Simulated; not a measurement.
The input:

```
crystal:
  lattice:
    - [3.4366969901, 0.0, 0.0]
    - [0.0, 4.5256198536, 0.0]
    - [0.0, 0.0, 26.1046883231]
  atoms:
    - { symbol: Be, position: [0.5, 0.7421341245, 0.2971544454] }
    - { symbol: Be, position: [0.5, 0.2578658755, 0.2971544454] }
    - { symbol: Be, position: [0.0, 0.0, 0.31545163] }
    - { symbol: Be, position: [0.5, 0.0, 0.3637167638] }
    - { symbol: Hf, position: [0.0, 0.5, 0.3587815833] }
    - { symbol: Be, position: [0.0, 0.0, 0.4114038091] }
    - { symbol: Be, position: [0.5, 0.248794207, 0.4373971444] }
    - { symbol: Be, position: [0.5, 0.751205793, 0.4373971444] }
    - { symbol: Be, position: [0.0, 0.5, 0.4613113409] }
    - { symbol: Be, position: [0.5, 0.5, 0.5108340766] }
    - { symbol: Hf, position: [0.0, 0.0, 0.5114633809] }
    - { symbol: Be, position: [0.0, 0.5, 0.5606967111] }
    - { symbol: Be, position: [0.5, 0.7467042095, 0.5865654215] }
    - { symbol: Be, position: [0.5, 0.2532957905, 0.5865654215] }
    - { symbol: Be, position: [0.0, 0.0, 0.6121661696] }
    - { symbol: Be, position: [0.5, 0.0, 0.6613855386] }
    - { symbol: Hf, position: [0.0, 0.5, 0.6607626283] }
    - { symbol: Be, position: [0.0, 0.0, 0.7045855713] }
basis:
  ecutwfc: 420
kpoints:
  mp_grid: { grid: [10, 8, 1] }
  band_path:
    path: [[0.5, 0, 0], [0, 0, 0], [0, 0.5, 0], [0.5, 0.5, 0], [0, 0, 0]]
    npoints: 12
hamiltonian:
  xc: pbe
scf:
  occupations: { method: gaussian, width: 0.1 }
  n_extra_bands: 42
output:
  forces: true
  eigenvalues: true
  populations: true
  fatbands: true
  write_density: true
  write_potential: true
  elf: true
  volumetric_format: npy
efield:
  axis: 3
  dipole_correction: true
  ramp_width: 0.04
```

Launched with:
```bash
dft run input.yaml --threads 4 --pin off --max-ram 10240MiB --backend cpu --events-out ev --progress --plain --runs-dir out
```

What does the calculation give for the electronic structure? The path is X–Γ–Y–S–Γ.

A metal: bands cross the Fermi level along this path. The last band that the electron count would fill rises to 0.27 eV above the Fermi level between Γ and Y, leaving holes there, and the next band dips to 0.19 eV below it between Γ and Y, holding electrons: an overlap of 0.46 eV. Bands cross the Fermi level on every line of the path. At Y the nearest levels lie 0.05 eV below and 0.17 eV above the Fermi level.

Spin-orbit coupling is left out, which matters for Hf.

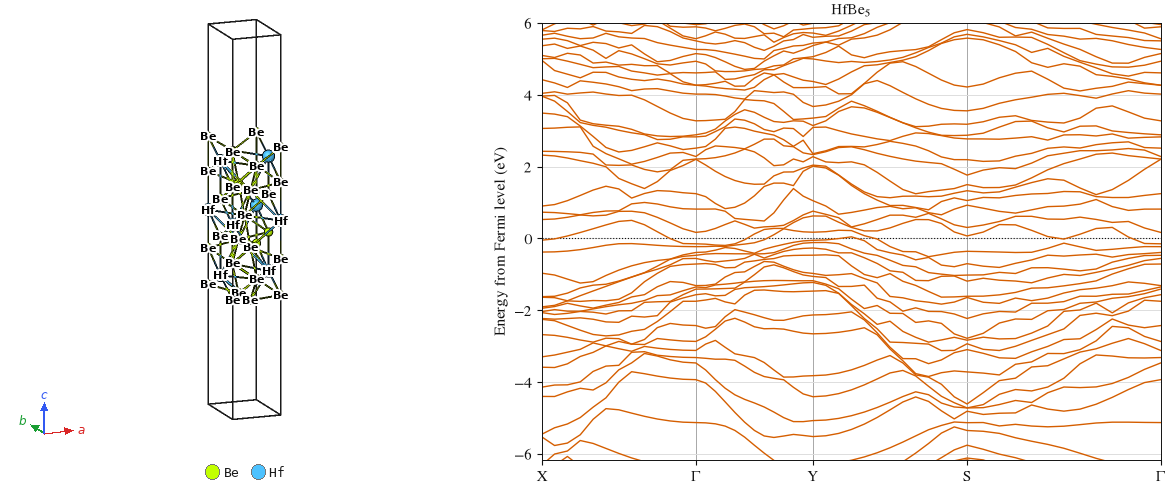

Band structure, beside the structure. Energies are counted from the Fermi level.

Timing: the PBE single point behind this (18 atoms in its input) took 2.3 min of wall time on 4 threads of Arm Neoverse V1, with a peak memory of 2.1 GiB. The host was shared, and the program was a development build.
